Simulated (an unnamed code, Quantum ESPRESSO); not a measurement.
# K2S (Fm-3m): from Born charge to LO-TO splitting

Aim: work out the LO frequency and the static dielectric constant of K2S (Fm-3m) from one linear-response run, then check them.

Main program and level: Quantum ESPRESSO 8.0 development, patched; DFT LDA, scalar-relativistic, plane waves, PseudoDojo norm-conserving pseudopotentials.

## Step 1: Set-up

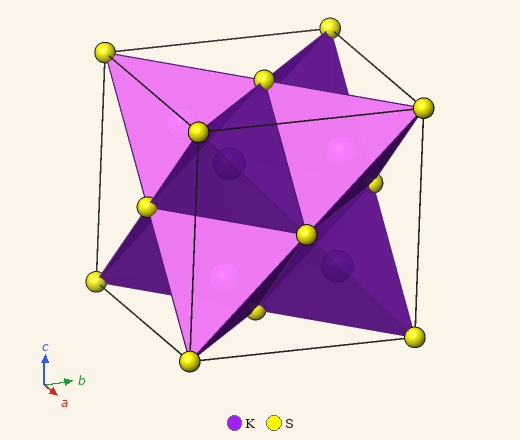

The cell as given, slightly off an axis (potassium purple, sulfur yellow). This picture shows the conventional cell, with its axes. Some periodic images of atoms are drawn too.

This is the cell after its relaxation at this level of theory, not the database cell from which that began.

## Step 2: What the response run gave

A linear-response run on the relaxed cell, with the response to an electric field; only its zone-centre results are used. Cutoff 64 Ry, k mesh 6×6×6.

The program printed:

```text
[banners, grids, parts of the stress and lines that vanish by symmetry left out]
Program PHONON v.8.0dev
     Dynamical matrices for q-points given in input
     (   1q-points):
[...]
Exchange-correlation= PW
                           (   1   4   0   0   0   0   0)
[...]
kinetic-energy cut-off    =      64.0000  Ry
     charge density cut-off    =     256.0000  Ry
     convergence threshold     =      1.0E-18
[...]
Exchange-correlation= PW
                           (   1   4   0   0   0   0   0)
[...]
q = (   0.0000000   0.0000000   0.0000000 )
     49 Sym.Ops. (with q -> -q+G )
     G cutoff = 1195.8048  (  43407 G-vectors)     FFT grid: ( 50, 50, 50)
     number of k points=    16
[...]
Mode symmetry, O_h (m-3m)  point group:
[...]
Dielectric constant
[...]
End of electric fields calculation
          Dielectric constant in cartesian axis
          (       3.241691790       0.000000000       0.000000000 )
          (       0.000000000       3.241691790      -0.000000000 )
          (       0.000000000      -0.000000000       3.241691790 )
          Effective charges (d Force / dE) in cartesian axis without acoustic sum rule applied (asr)
           atom    1  K     Mean Z*:        0.94867
      Ex  (        0.94867       -0.00000       -0.00000 )
      Ey  (       -0.00000        0.94867       -0.00000 )
      Ez  (       -0.00000       -0.00000        0.94867 )
           atom    2  K     Mean Z*:        0.94867
      Ex  (        0.94867        0.00000        0.00000 )
      Ey  (        0.00000        0.94867        0.00000 )
      Ez  (        0.00000        0.00000        0.94867 )
           atom    3  S     Mean Z*:       -1.89840
      Ex  (       -1.89840       -0.00000        0.00000 )
      Ey  (       -0.00000       -1.89840       -0.00000 )
      Ez  (        0.00000       -0.00000       -1.89840 )
          Effective charges Sum: Mean:       -0.00106
[...]
Effective charges (d Force / dE) in cartesian axis with asr applied:
           atom    1  K     Mean Z*:        0.94902
[...]
atom    2  K     Mean Z*:        0.94902
[...]
atom    3  S     Mean Z*:       -1.89805
[...]
Dielectric constant from finite-differences
          (       3.241824131      -0.000000000      -0.000000000 )
          (      -0.000000000       3.241824131      -0.000000000 )
          (      -0.000000000      -0.000000000       3.241824131 )
[...]
(       0.000000000      -0.000000000       0.000000000 )
          (      -0.000000000       0.000000000       0.000000000 )
[...]
(       0.000000000      -0.000000000       0.000000000 )
          (       0.000000000       0.000000000      -0.000000000 )
          (       0.000000000      -0.000000000       0.000000000 )
          (       0.000000000      -0.000000000       0.000000000 )
          (       0.000000000       0.000000000      -0.000000000 )
[...]
Representation #   1 modes #   1   2   3
[...]
End of self-consistent calculation
     Convergence has been achieved
     Representation #   2 modes #   4   5   6
[...]
End of self-consistent calculation
     Convergence has been achieved
     Representation #   3 modes #   7   8   9
[...]
End of self-consistent calculation
     Convergence has been achieved
[...]
Dielectric constant in cartesian axis
          (       3.241691790       0.000000000       0.000000000 )
          (       0.000000000       3.241691790      -0.000000000 )
          (       0.000000000      -0.000000000       3.241691790 )
          Effective charges (d Force / dE) in cartesian axis without acoustic sum rule applied (asr)
           atom    1  K     Mean Z*:        0.94867
      Ex  (        0.94867       -0.00000       -0.00000 )
      Ey  (       -0.00000        0.94867       -0.00000 )
      Ez  (       -0.00000       -0.00000        0.94867 )
           atom    2  K     Mean Z*:        0.94867
      Ex  (        0.94867        0.00000        0.00000 )
      Ey  (        0.00000        0.94867        0.00000 )
      Ez  (        0.00000        0.00000        0.94867 )
           atom    3  S     Mean Z*:       -1.89840
      Ex  (       -1.89840       -0.00000        0.00000 )
      Ey  (       -0.00000       -1.89840       -0.00000 )
      Ez  (        0.00000       -0.00000       -1.89840 )
          Effective charges Sum: Mean:       -0.00106
[...]
Effective charges (d Force / dE) in cartesian axis with asr applied:
           atom    1  K     Mean Z*:        0.94902
[...]
atom    2  K     Mean Z*:        0.94902
[...]
atom    3  S     Mean Z*:       -1.89805
[...]
q = (    0.000000000   0.000000000   0.000000000 )
[...]
freq (    1) =       0.022774 [THz] =       0.759670 [cm-1]
     freq (    2) =       0.022774 [THz] =       0.759670 [cm-1]
     freq (    3) =       0.022774 [THz] =       0.759670 [cm-1]
     freq (    4) =       4.015237 [THz] =     133.933895 [cm-1]
     freq (    5) =       4.015237 [THz] =     133.933895 [cm-1]
     freq (    6) =       4.015237 [THz] =     133.933895 [cm-1]
     freq (    7) =       5.457166 [THz] =     182.031469 [cm-1]
     freq (    8) =       5.457166 [THz] =     182.031469 [cm-1]
     freq (    9) =       5.457166 [THz] =     182.031469 [cm-1]
[...]
Mode symmetry, O_h (m-3m)  point group:
     freq (   1-   3) =          0.8  [cm-1]   --> T_1u G_15  G_4- I
     freq (   4-   6) =        133.9  [cm-1]   --> T_2g G_25' G_5+ R
     freq (   7-   9) =        182.0  [cm-1]   --> T_1u G_15  G_4- I

   JOB DONE.
```

```
                       quantity   value
             cell volume Ω (Å³)  92.771
                  mass of K (u)  39.098
                  mass of S (u)  32.060
      Born charge of K, raw (e)   0.949
      Born charge of S, raw (e)  -1.898
                             ε∞   3.242
ω(TO) after the sum rule (cm⁻¹)   182.0
```

## Step 3: The calculation

The charges must sum to zero over the cell; taking off their mean, 0.000 e, leaves Z* = -1.898 e on S. In the polar mode S moves against the two K, so the reduced mass is μ = 32.06 × 78.20 / 110.26 = 22.738 u.

A longitudinal wave builds up a field that adds to the restoring force: ω(LO)² = ω(TO)² + 4π Z*² / (μ Ω ε∞), in Hartree atomic units. With μ = 41448 electron masses and Ω = 626.05 bohr³ the second term is 5.3820e-07 Ha², or 25925 cm⁻² (1 Ha = 219474.6 cm⁻¹).

So ω(LO) = √(33135 + 25925) = 243.0 cm⁻¹, and by the Lyddane-Sachs-Teller relation ε₀ = ε∞ (ω(LO)/ω(TO))² = 5.78.

## Step 4: Check against the program

The analysis program adds the same non-analytic term to the full matrix, here for q along (1 0 0).

The program printed:

```text
[banners, grids, parts of the stress and lines that vanish by symmetry left out]
[banner, memory and clock lines left out]
Program DYNMAT v.8.0dev

     Reading Dynamical Matrix from file g.dyn
     ...Force constants read
     ...epsilon and Z* read
     ...Raman cross sections read

     Polarizability (A^3 units)
     multiply by 0.572334 for Clausius-Mossotti correction (not under assume_isolated = 'mt')
        16.549297    0.000000    0.000000
         0.000000   16.549297   -0.000000
         0.000000   -0.000000   16.549297

     IR activities are in (D/A)^2/amu units
     Raman activities are in A^4/amu units
     multiply Raman by 0.107300 for Clausius-Mossotti correction (not under assume_isolated = 'mt')

# mode   [cm-1]    [THz]      IR          Raman   depol.fact
    1     -0.00   -0.0000    0.0000         0.0000    0.6601
    2     -0.00   -0.0000    0.0000         0.0000    0.6763
[...]
8    182.03    5.4571    3.6554         0.0000    0.4804
    9    243.02    7.2856    3.6554         0.0000    0.5444

[end of the log left out, with the tail of the file of modes that dynmat.x writes under the same name]
```

ε₀ comes from the program's run without a direction of q.

```
    quantity  by hand  program
ω(LO) (cm⁻¹)    243.0    243.0
          ε₀     5.78     5.78
```

## Step 5: Outcome

```yaml
to_mode: 182.0 cm⁻¹
lo_mode: 243.0 cm⁻¹
static_dielectric_constant: 5.778
```

What this shows: The LO mode of K2S (Fm-3m) lies at 243 cm⁻¹, 61 cm⁻¹ above the TO mode; the formula meets the program within 0.1 cm⁻¹, as it must for a cubic crystal with one polar mode. ω(LO)² − ω(TO)² goes with Z*²/ε∞: an error of 5 % in ε∞ would move the LO mode by 2.6 cm⁻¹, and semilocal functionals tend to overestimate ε∞. These are harmonic values at zero temperature, at the volume of this functional, for the structure held cubic; stability elsewhere in the zone is no part of this calculation.

Wall times in the study that this comes from, which may hold more runs than are used here (LDA, K2S, 3 atoms, k-mesh 6×6×6, cutoff 64 Ry), on shared hosts:

| program | run | hardware | runs | wall time |
| --- | --- | --- | --- | --- |
| Quantum ESPRESSO's pw.x | SCF | 4 MPI ranks of Arm Neoverse V1 | 1 | 11 s |
| Quantum ESPRESSO's ph.x | phonons by linear response | 4 MPI ranks of Arm Neoverse V1 | 1 | 10 min |
| Quantum ESPRESSO's dynmat.x | zone-centre modes, IR and Raman | 1 thread of Arm Neoverse V1 | 2 | 0.45 s each |

Each time is that of one step. Some steps read the files of earlier runs, which need not all be listed here.

[Host names and launcher messages were left out of these logs when they were recorded.]

[Logs are printed without paths, hosts, clocks, repeated set-up lines and the standing remarks that a program may print on its own settings, such as how far it seeks lower states.]

[Hosts, paths, dates, database ids (printed as entryN), source tags and the programs' standing remarks are cut or masked in the printed files.]
